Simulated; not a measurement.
# PtSe2 (Sudovikovite): optics inputs, tried as typed

Aim: run 2 optics inputs for PtSe2 (Sudovikovite) as typed, and read from each log whether it ends well.

The COD entry's cell or inner coordinates are ideal or old and differ from later refinements, so a difference from it is no clean test against experiment.

Computed with an electronic-structure code (plane waves, PAW; the settings change from run to run, as each input shows, unless a step's input says otherwise).

2 further runs of the same task are left out: 2 that didn't finish. Runs told in other sessions of the task aren't counted.

## Step 1: Starting point

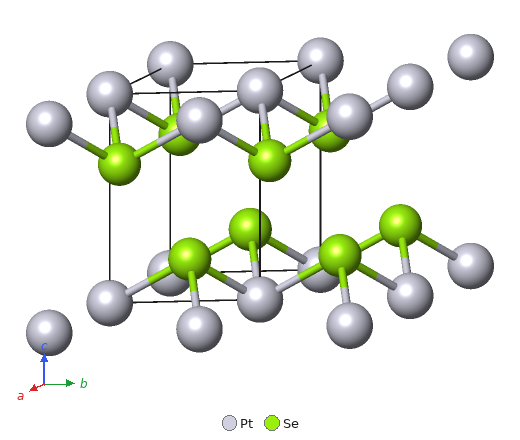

The starting structure, seen slightly off an axis (platinum light grey, selenium green). 2×2×1 cells are drawn. Atoms on the faces are drawn again on the opposite ones.

Structure file:

```cif
data_structure
_symmetry_space_group_name_H-M 'P-3m1'
_symmetry_Int_Tables_number 164
_cell_length_a 3.7287
_cell_length_b 3.7287
_cell_length_c 5.2770
_cell_angle_alpha 90.000
_cell_angle_beta 90.000
_cell_angle_gamma 120.000
_cell_volume 63.54
loop_
_atom_site_label
_atom_site_type_symbol
_atom_site_symmetry_multiplicity
_atom_site_Wyckoff_symbol
_atom_site_fract_x
_atom_site_fract_y
_atom_site_fract_z
_atom_site_occupancy
Pt1 Pt 1 a 0.00000 0.00000 0.00000 1
Se1 Se 2 d 0.33333 0.66667 0.24622 1
```

Cell and atoms come from an earlier r2SCAN+rVV10 relaxation. No run includes spin-orbit coupling, which matters for Pt.

For scale, an earlier run with the standard settings (PBE, 6×6×4, gaussian width 0.1 eV, scissors 0 eV) gave tallest peak of ε₂: 36.5 at 1.35 eV.

## Step 2: Run 1

Contents of input.yaml:

```yaml
crystal:
  lattice:
    - [3.728659965, 0.0, 0.0]
    - [-1.8643299825, 3.2291142518, 0.0]
    - [0.0, 0.0, 5.2770333951]
  atoms:
    - { symbol: Pt, position: [0.0, 0.0, 0.0] }
    - { symbol: Se, position: [0.3333333333, 0.6666666667, 0.2462223074] }
    - { symbol: Se, position: [0.6666666667, 0.3333333333, 0.7537776926] }
kpoints:
  mp_grid: { grid: [6, 6, 2] }
hamiltonian:
  xc: pbesol
scf:
  occupations: { method: fermi_dirac, width: 0.02 }
output:
  optics:
    e_range: [0.5, 15]
    de: 0.1
    sigma: 0.15
    scissors: 0
    scheme: fermi_dirac
    drude_damping: 0.1
    bands: scf
  write_density: true
  write_potential: true
  elf: true
  volumetric_format: npy
```

On the command line:

```console
$ dft run input.yaml --threads 4 --pin off --max-ram 3686MiB --backend cpu --events-out ev --progress --plain --runs-dir out
```

What it wrote:

```text
Warning: RAYON_NUM_THREADS=4 ignored (pool sized by the plan → 4); use --threads N
Engine: dft, aarch64-unknown-linux-gnu
Pseudopotentials: kind: paw
Pseudopotential: Pt, paw, valence charge 18, recommended cutoff 420 eV (normal), Pt.paw
Pseudopotential: Se, paw, valence charge 16, recommended cutoff 420 eV (normal), Se.paw
Functional definition: PBEsol
  exchange = pbesol_x
  correlation = pbesol_c
Crystal: 3 atoms, lattice volume = 63.537 Å³
Basis set: ecut = 420 eV, 1241 PW (Γ)
Bands: 30, of which v1, the nominal top of the filled ones, is band 25 counted from 1 (24 counted from 0)
Symmetry: 12 space group operations
Space group: P-3m1 (ITA 164), of the structure as read, at distance tolerance 4.0e-5 Å
k-points: 14 of 72
Non-local potential: Pt, projectors of the file, l = 0: 3, l = 1: 2, l = 2: 2, l = 3: 1
Non-local potential: Se, projectors of the file, l = 0: 2, l = 1: 2, l = 2: 3, l = 3: 1
PAW form: soft (Blöchl's): semilocal exchange-correlation on the pseudo side does not see the compensation charge
PAW frozen core: Pt, regenerated for the run's functional, and the local potential with it (the file was generated under x = pbe(κ = 0.804, μ = 0.2195149727645171), c = pbe(β = 0.06672455060314922))
PAW frozen core: Se, regenerated for the run's functional, and the local potential with it (the file was generated under x = pbe(κ = 0.804, μ = 0.2195149727645171), c = pbe(β = 0.06672455060314922))
PAW one-centre angular grid: Pt, 590 points (default); XC on 64 Gauss nodes
PAW one-centre angular grid: Se, 590 points (default); XC on 64 Gauss nodes
Initial density: superposition of atomic densities (neutral atoms: chi_scale 0, normalization atom), corrected by the library's trained network
Initial wavefunctions: pseudopotential atomic-orbital guess
Functional: x = pbesol(κ = 0.804, μ = 0.12345679012345678), c = pbesol(β = 0.046)
SCF iter   1: F=—  HF=-23233.441631 eV  |F-HF|=—  |Δ(HF+E_count)|=         —  Δρ=2.87e-3  dr2=4.13e-3  ethr=1.77e-3  ⟨swp⟩=6.6  Hψ=1662  notcnv=0
preconditioner: auto → LDOS  [insulator: Δε(μ)=0.525 eV  Ē_g=9.933 eV  σ=0.020 eV  W_gap=0.75  n_scr=22 (ndim 8)  ℏωp=21.9 eV  f_vac=0.051  D(μ)=1.04/eV (n_scr^D=2)  ε∞_Penn≈5.8  β→1.0]
SCF iter   2: F=—  HF=-23233.443369 eV  |F-HF|=—  |Δ(HF+E_count)|=   1.74e-3  Δρ=1.49e-3  dr2=1.60e-3  ethr=8.26e-6  ⟨swp⟩=2.0  Hψ=928  notcnv=0  defer=11
SCF iter   3: F=—  HF=-23233.442408 eV  |F-HF|=—  |Δ(HF+E_count)|=   9.61e-4  Δρ=3.02e-4  dr2=6.40e-5  ethr=3.21e-6  ⟨swp⟩=2.0  Hψ=804  notcnv=0  defer=11
SCF iter   4: F=—  HF=-23233.442397 eV  |F-HF|=—  |Δ(HF+E_count)|=   1.09e-5  Δρ=7.51e-5  dr2=4.87e-6  ethr=1.28e-7  ⟨swp⟩=2.5  Hψ=661  notcnv=0  defer=11
SCF iter   5: F=—  HF=-23233.442402 eV  |F-HF|=—  |Δ(HF+E_count)|=   4.47e-6  Δρ=1.69e-5  dr2=1.55e-7  ethr=9.73e-9  ⟨swp⟩=2.4  Hψ=622  notcnv=0  defer=11
SCF iter   6: F=—  HF=-23233.442402 eV  |F-HF|=—  |Δ(HF+E_count)|=   1.49e-7  Δρ=5.52e-6  dr2=2.72e-8  ethr=3.11e-10  ⟨swp⟩=2.0  Hψ=703  notcnv=0  defer=11
SCF iter   7: F=—  HF=-23233.442402 eV  |F-HF|=—  |Δ(HF+E_count)|=   9.27e-9  Δρ=1.58e-6  dr2=1.72e-9  ethr=5.44e-11  ⟨swp⟩=2.0  Hψ=678  notcnv=0  defer=11
SCF iter   8: F=—  HF=-23233.442402 eV  |F-HF|=—  |Δ(HF+E_count)|=  7.64e-10  Δρ=2.86e-7  dr2=4.26e-11  ethr=3.44e-12  ⟨swp⟩=2.0  Hψ=539  notcnv=0  defer=11
SCF iter   9: F=-23233.442402 eV  HF=-23233.442402 eV  |F-HF|=7.28e-12  |Δ(HF+E_count)|=  6.55e-11  Δρ=3.05e-8  dr2=5.03e-13  ethr=1.00e-12  ⟨swp⟩=5.4  Hψ=1134  notcnv=0
SCF 1 converged in 9 iterations: F = -23233.442402 eV  dr2 = 5.03e-13
Optics k sum: 0 of 14 k-points
[...]
SCF converged after 9 iterations
Free energy (F): -23233.442402 eV
Harris-Foulkes:  -23233.442402 eV  (|F-HF|=7.28e-12)
Internal energy: -23233.441152 eV  (E = F + TS)
E sigma→0 (E₀):  -23233.441777 eV
Entropy (-TS):   -0.001250 eV (-0.417 meV/atom)
Fermi energy:    12.330260 eV
--- Per-component energies (eV) ---
  E_band       = -1002.439399
  E_kinetic    = 873.821593
  E_local      = -7049.588124  (includes V_loc(G=0)·N_el)
  E_nonlocal   = -980.947977
  E_hartree    = 3255.560722
  E_xc         = -466.784627
  E_vxc        = -498.349481  (∫ρ·V_xc dr)
  E_paw        = -13053.498430  (= ΣΔE_a)
  E_vpaw       = 141.504112  (= ΣTr[D̂ρ^β])
  E_aug_tail   = -0.000961  (compensation charges beyond the density's cutoff)
  E_ewald      = -5814.307228
  E_core_change = 2.303882  (= ΣΔE_core)
  E_smearing   = -0.001250  (= −TS)
  E_closure    = -0.000000  (closes the sum)
  Σ components = -23233.442402   (vs F -23233.442402, Δ=0.00e0)
--- Band table (eV; the first three rows and the last of 14) ---
  k-point 0: bands = ["-87.1426", "-41.3400", "-41.3400", "-41.2720", "-36.1639", "-36.1639", "-36.1618", "-36.1618", "-36.1523", "-36.1523", "-36.1486", "-36.1486", "-36.1451", "-36.1447", "-3.0982", "-0.6046", "5.3500", "6.0968", "6.0968", "8.4465", "8.4465", "9.7646", "11.3418", "11.3418", "12.5323", "13.8754", "13.8754", "16.0776", "16.2370", "19.6715"]
  k-point 1: bands = ["-87.1426", "-41.3400", "-41.3400", "-41.2720", "-36.1637", "-36.1637", "-36.1619", "-36.1619", "-36.1516", "-36.1516", "-36.1494", "-36.1494", "-36.1451", "-36.1447", "-2.6431", "-1.4629", "6.1342", "6.1342", "6.8608", "8.4264", "8.4264", "9.4295", "10.5512", "11.0060", "11.0060", "14.5302", "14.5302", "17.0047", "18.3555", "19.2512"]
  k-point 2: bands = ["-87.1426", "-41.3424", "-41.3407", "-41.2718", "-36.1636", "-36.1634", "-36.1624", "-36.1619", "-36.1520", "-36.1517", "-36.1493", "-36.1488", "-36.1450", "-36.1447", "-2.8003", "-0.6981", "5.7004", "6.2573", "6.2749", "7.9438", "8.2726", "9.2490", "10.6431", "11.0858", "11.8351", "13.5126", "13.9012", "17.3468", "17.6716", "19.2248"]
  k-point 13: bands = ["-87.1424", "-41.3471", "-41.3471", "-41.2713", "-36.1633", "-36.1629", "-36.1629", "-36.1618", "-36.1516", "-36.1503", "-36.1503", "-36.1500", "-36.1444", "-36.1444", "-1.1826", "-1.1826", "6.1077", "6.1077", "6.1388", "7.8846", "7.8846", "8.3452", "8.7866", "9.9505", "9.9505", "14.1112", "14.1112", "18.6276", "19.2667", "19.2667"]
```

Run time: 38 s. Hardware: 4 threads of Arm Neoverse V1, shared host; peak memory 0.64 GiB.

From the head of optics.tsv:

```
# eps2_relative_error = 0.0035
# drude_weight_relative_error = 0.1198
# drude_damping_ev = 1e-1
# drude_plasma_energy_squared_ev2(xx yy zz xy xz yz) = 1.982739 1.982739 2.836036 -0.000000 0.000000 -0.000000
# drude_plasma_energy_ev(xx yy zz) = 1.408098 1.408098 1.684053
# f_sum_n_eff(xx yy zz) = 13.507633 13.507633 11.971654 of n_electrons = 50.000000
# n_bands = 30
# valid_up_to_ev = 5.274033
```

The dielectric function from optics.tsv (yy equals xx), one row in 2, cut at 5.2 eV, above which the bands summed leave lines out:

```tsv
E (eV)	ε₂ xx	ε₂ zz	ε₁ xx	ε₁ zz
0.50	7.00	12.22	31.48	18.61
0.70	12.52	15.58	37.77	22.39
0.90	21.90	20.68	38.54	20.73
1.10	30.92	23.56	32.80	14.59
1.30	35.28	21.77	22.95	8.11
1.50	33.71	17.44	13.71	4.84
1.70	29.65	13.78	8.73	4.77
1.90	26.84	12.12	6.63	6.13
2.10	25.53	12.51	4.95	7.42
2.30	24.79	14.28	2.82	7.31
2.50	23.90	15.92	0.18	5.28
2.70	22.31	16.08	-2.85	2.11
2.90	19.50	14.46	-5.55	-0.87
3.10	15.95	11.69	-6.96	-2.53
3.30	12.61	8.99	-7.00	-2.69
3.50	10.06	7.02	-6.21	-1.99
3.70	8.28	5.74	-5.19	-1.10
3.90	6.98	4.74	-4.17	-0.18
4.10	6.04	3.95	-3.13	1.07
4.30	5.39	3.77	-2.11	2.80
4.50	5.07	4.78	-1.01	4.58
4.70	5.23	7.04	-0.08	5.33
4.90	5.60	9.25	0.42	4.17
5.10	5.84	9.90	0.71	2.07
```

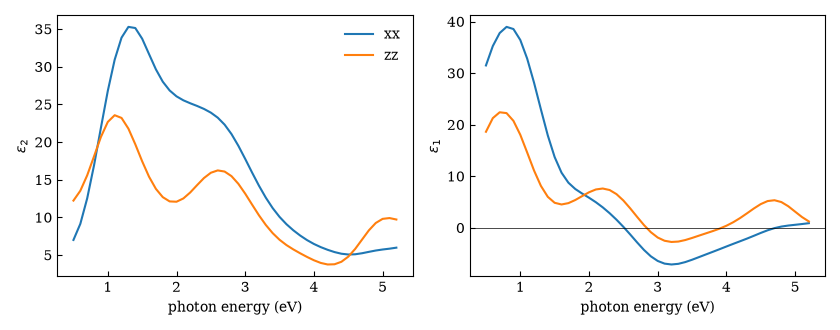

Imaginary (left) and real part (right) of the dielectric function.

Tallest peaks of ε₂ in the range shown (mean of the periodic axes): 30.8 at 1.30 eV, 21.3 at 2.40 eV.

## Step 3: Run 2

Edit input.yaml of step 2 so:

```diff
@@ -12,3 +12,3 @@
 hamiltonian:
-  xc: pbesol
+  xc: lda
 scf:
@@ -17,12 +17,8 @@
   optics:
-    e_range: [0.5, 15]
-    de: 0.1
-    sigma: 0.15
+    e_range: [0.5, 20]
+    de: 0.05
+    sigma: 0.05
     scissors: 0
-    scheme: fermi_dirac
-    drude_damping: 0.1
-    bands: scf
-  write_density: true
-  write_potential: true
-  elf: true
-  volumetric_format: npy
+    scheme: gaussian
+    drude_damping: 0.05
+    bands: { spectra_wanted_up_to: 20 }
```

On the command line:

```console
$ dft run input.yaml --threads 4 --pin off --max-ram 3686MiB --backend cpu --events-out ev --progress --plain --runs-dir out
```

What it wrote:

```text
Warning: RAYON_NUM_THREADS=4 ignored (pool sized by the plan → 4); use --threads N
Engine: dft, aarch64-unknown-linux-gnu
Pseudopotentials: kind: paw
Pseudopotential: Pt, paw, valence charge 18, recommended cutoff 420 eV (normal), Pt.paw
Pseudopotential: Se, paw, valence charge 16, recommended cutoff 420 eV (normal), Se.paw
Functional definition: SPW92
  exchange = slater_x
  correlation = pw_c
Crystal: 3 atoms, lattice volume = 63.537 Å³
Basis set: ecut = 420 eV, 1241 PW (Γ)
Bands: 30, of which v1, the nominal top of the filled ones, is band 25 counted from 1 (24 counted from 0)
Symmetry: 12 space group operations
Space group: P-3m1 (ITA 164), of the structure as read, at distance tolerance 4.0e-5 Å
k-points: 14 of 72
Non-local potential: Pt, projectors of the file, l = 0: 3, l = 1: 2, l = 2: 2, l = 3: 1
Non-local potential: Se, projectors of the file, l = 0: 2, l = 1: 2, l = 2: 3, l = 3: 1
PAW form: soft (Blöchl's): semilocal exchange-correlation on the pseudo side does not see the compensation charge
PAW frozen core: Pt, regenerated for the run's functional, and the local potential with it (the file was generated under x = pbe(κ = 0.804, μ = 0.2195149727645171), c = pbe(β = 0.06672455060314922))
PAW frozen core: Se, regenerated for the run's functional, and the local potential with it (the file was generated under x = pbe(κ = 0.804, μ = 0.2195149727645171), c = pbe(β = 0.06672455060314922))
PAW one-centre angular grid: Pt, 590 points (default); XC on 64 Gauss nodes
PAW one-centre angular grid: Se, 590 points (default); XC on 64 Gauss nodes
Initial density: superposition of atomic densities (neutral atoms: chi_scale 0, normalization atom), corrected by the library's trained network
Initial wavefunctions: pseudopotential atomic-orbital guess
Functional: x = slater, c = lda
SCF iter   1: F=—  HF=-23012.705028 eV  |F-HF|=—  |Δ(HF+E_count)|=         —  Δρ=4.86e-3  dr2=6.08e-3  ethr=1.77e-3  ⟨swp⟩=6.5  Hψ=1659  notcnv=0
preconditioner: auto → LDOS  [insulator: Δε(μ)=0.505 eV  Ē_g=9.922 eV  σ=0.020 eV  W_gap=0.75  n_scr=22 (ndim 8)  ℏωp=21.9 eV  f_vac=0.051  D(μ)=1.04/eV (n_scr^D=2)  ε∞_Penn≈5.8  β→1.0]
SCF iter   2: F=—  HF=-23012.705070 eV  |F-HF|=—  |Δ(HF+E_count)|=   4.19e-5  Δρ=9.73e-4  dr2=7.50e-4  ethr=1.22e-5  ⟨swp⟩=2.0  Hψ=885  notcnv=0  defer=11
SCF iter   3: F=—  HF=-23012.704761 eV  |F-HF|=—  |Δ(HF+E_count)|=   3.08e-4  Δρ=3.63e-4  dr2=1.64e-4  ethr=1.50e-6  ⟨swp⟩=2.0  Hψ=791  notcnv=0  defer=11
SCF iter   4: F=—  HF=-23012.704687 eV  |F-HF|=—  |Δ(HF+E_count)|=   7.42e-5  Δρ=6.56e-5  dr2=9.70e-7  ethr=3.28e-7  ⟨swp⟩=2.1  Hψ=704  notcnv=0  defer=11
SCF iter   5: F=—  HF=-23012.704679 eV  |F-HF|=—  |Δ(HF+E_count)|=   7.89e-6  Δρ=1.46e-5  dr2=1.88e-7  ethr=1.94e-9  ⟨swp⟩=2.0  Hψ=747  notcnv=0  defer=11
SCF iter   6: F=—  HF=-23012.704679 eV  |F-HF|=—  |Δ(HF+E_count)|=   4.19e-8  Δρ=3.50e-6  dr2=4.67e-9  ethr=3.76e-10  ⟨swp⟩=2.6  Hψ=685  notcnv=0  defer=11
SCF iter   7: F=—  HF=-23012.704679 eV  |F-HF|=—  |Δ(HF+E_count)|=  9.82e-11  Δρ=9.36e-7  dr2=2.79e-10  ethr=9.33e-12  ⟨swp⟩=2.0  Hψ=701  notcnv=0  defer=11
SCF iter   8: F=-23012.704679 eV  HF=-23012.704679 eV  |F-HF|=3.64e-12  |Δ(HF+E_count)|=  3.27e-11  Δρ=1.66e-7  dr2=9.11e-12  ethr=1.00e-12  ⟨swp⟩=4.0  Hψ=1547  notcnv=0
SCF 1 converged in 8 iterations: F = -23012.704679 eV  dr2 = 9.11e-12
NSCF: frozen V_eff on 14 k-points
Optics k sum: 0 of 14 k-points
[...]
output.optics: what the bands over the 62 summed would add to eps1, eps2 and the energy-loss function is held between a lower and an upper bound (7 Lanczos steps). eps1, eps2 and their loss function (loss_summed_bands) are given on every row as the summed bands alone make them. Along an axis, on a row where the two bounds hold the loss function to about 1 % of the greater of itself and 0.5 % of |1/eps|, its cell (loss_completed) is given, with the completed eps1 and eps2 that it is formed of (a cell that is left empty reads nan in the table and null in the record). The two bounds hold it so along every axis on all 391 rows up to 20.000 eV. The run works to bound the rows up to 20.000 eV and no higher ones: a peak of the loss function over that energy may be left empty with no warning. To have the run work for it, set output.optics.bands.spectra_wanted_up_to to a higher energy. perfect_screening_sum, loss_f_sum_n_eff and, beside carriers, perfect_screening_limit are those of loss_summed_bands: over the bounded function the two sums would run over rows that are not all bounded, and lack what the bands left out lay past the top of the energy grid. Bounded is said of the bands left out alone, which are those that the basis at basis.ecutwfc holds: it says nothing of that cutoff, of the k-point mesh, of what the sum inside its cells errs by (eps2_relative_error), of the factors of all_electron_strengths, nor of how far the SCF is converged. The bands left out are taken at the k-points, and what their mean over the points' cells stands off that by is in neither bound: the run's estimate of it, which the test of a row counts in, is 0.15 % of |eps| at the most among the values given; where the mean stood off by over 0.5 % the points' spread read 0.1 to 3 times that
SCF converged after 8 iterations
Free energy (F): -23012.704679 eV
Harris-Foulkes:  -23012.704679 eV  (|F-HF|=3.64e-12)
Internal energy: -23012.703429 eV  (E = F + TS)
E sigma→0 (E₀):  -23012.704054 eV
Entropy (-TS):   -0.001250 eV (-0.417 meV/atom)
Fermi energy:    12.123100 eV
--- Per-component energies (eV) ---
  E_band       = -1014.104478
  E_kinetic    = 875.519559
  E_local      = -7067.646278  (includes V_loc(G=0)·N_el)
  E_nonlocal   = -969.885926
  E_hartree    = 3259.376816
  E_xc         = -467.544690
  E_vxc        = -499.707948  (∫ρ·V_xc dr)
  E_paw        = -12833.113278  (= ΣΔE_a)
  E_vpaw       = 128.863517  (= ΣTr[D̂ρ^β])
  E_aug_tail   = -0.000997  (compensation charges beyond the density's cutoff)
  E_ewald      = -5814.307228
  E_core_change = 4.898594  (= ΣΔE_core)
  E_smearing   = -0.001250  (= −TS)
  E_closure    = 0.000000  (closes the sum)
  Σ components = -23012.704679   (vs F -23012.704679, Δ=0.00e0)
--- Band table (eV; the first three rows and the last of 14) ---
  k-point 0: bands = ["-87.3979", "-41.5331", "-41.5331", "-41.4638", "-36.4636", "-36.4636", "-36.4615", "-36.4615", "-36.4524", "-36.4524", "-36.4488", "-36.4488", "-36.4454", "-36.4450", "-3.3008", "-0.8331", "5.1836", "5.9233", "5.9233", "8.2788", "8.2788", "9.5896", "11.1603", "11.1603", "12.3410", "13.6777", "13.6777", "15.9006", "15.9482", "19.5094"]
  k-point 1: bands = ["-87.3979", "-41.5331", "-41.5331", "-41.4638", "-36.4634", "-36.4634", "-36.4616", "-36.4616", "-36.4517", "-36.4517", "-36.4496", "-36.4496", "-36.4454", "-36.4450", "-2.8463", "-1.6828", "5.9604", "5.9604", "6.6939", "8.2591", "8.2591", "9.2286", "10.3584", "10.8240", "10.8240", "14.3296", "14.3296", "16.8278", "18.1009", "19.0918"]
  k-point 2: bands = ["-87.3978", "-41.5355", "-41.5338", "-41.4637", "-36.4633", "-36.4631", "-36.4620", "-36.4615", "-36.4521", "-36.4519", "-36.4495", "-36.4489", "-36.4453", "-36.4449", "-3.0049", "-0.9255", "5.5340", "6.0864", "6.0994", "7.7705", "8.1060", "9.0702", "10.4639", "10.9073", "11.6447", "13.3131", "13.7028", "17.1678", "17.4034", "19.0399"]
  k-point 13: bands = ["-87.3977", "-41.5401", "-41.5401", "-41.4631", "-36.4630", "-36.4626", "-36.4626", "-36.4615", "-36.4517", "-36.4505", "-36.4505", "-36.4502", "-36.4447", "-36.4447", "-1.4037", "-1.4037", "5.9463", "5.9463", "5.9645", "7.6976", "7.6976", "8.1698", "8.6211", "9.7798", "9.7798", "13.9092", "13.9092", "18.3970", "19.0836", "19.0836"]
```

Run time: 86 s. Hardware: 4 threads of Arm Neoverse V1, shared host; peak memory 0.71 GiB.

From the head of optics.tsv:

```
# eps2_relative_error = 0.0059
# drude_weight_relative_error = 0.1105
# drude_damping_ev = 5e-2
# drude_plasma_energy_squared_ev2(xx yy zz xy xz yz) = 2.240646 2.240646 3.144158 -0.000000 0.000000 -0.000000
# drude_plasma_energy_ev(xx yy zz) = 1.496879 1.496879 1.773177
# f_sum_n_eff(xx yy zz) = 26.059171 26.059171 26.128028 of n_electrons = 50.000000
# n_bands = 62
# n_bands_set_by = photon_energy
# valid_up_to_ev = 30.982910
```

The dielectric function from optics.tsv (yy equals xx), one row in 25 (narrow peaks fall between the rows):

```
E (eV)  ε₂ xx  ε₂ zz  ε₁ xx  ε₁ zz
  0.50   3.78  11.03  31.90  17.62
  1.75  26.11  11.39   7.38   5.03
  3.00  17.08  13.05  -7.21  -3.28
  4.25   5.35   2.76  -1.83   3.38
  5.50   7.08   8.44   2.44   0.97
  6.75   7.64   4.35  -1.90   0.00
  8.00   4.35   3.54  -1.93  -0.99
  9.25   2.26   3.60  -0.17   1.23
 10.50   3.25   4.11   0.48   1.51
 11.75   3.96   3.13  -0.63  -0.65
 13.00   2.26   2.63  -1.35  -0.86
 14.25   2.05   2.26  -0.92  -0.88
 15.50   1.30   1.84  -1.03  -1.18
 16.75   1.01   1.05  -0.46  -0.63
 18.00   0.80   1.04  -0.49  -0.25
 19.25   0.65   0.84  -0.25  -0.35
```

Tallest peaks of ε₂ (mean of the periodic axes): 34.0 at 1.05 eV, 37.9 at 1.30 eV, 22.9 at 2.55 eV.

## Step 4: How the runs ended

| run | settings | ended | result | time |
| --- | --- | --- | --- | --- |
| 1 | PBEsol, 6×6×2, fermi-dirac width 0.15 eV, scissors 0 eV | converged | tallest peak of ε₂: 30.8 at 1.30 eV (complete to 5.2 eV) | 38 s |
| 2 | LDA, 6×6×2, gaussian width 0.05 eV, scissors 0 eV | converged | tallest peak of ε₂: 37.9 at 1.30 eV (peaks narrower than the grid or mesh resolves) | 86 s |

In words: 2 converged. These numbers test the settings; they aren't properties of the solid.
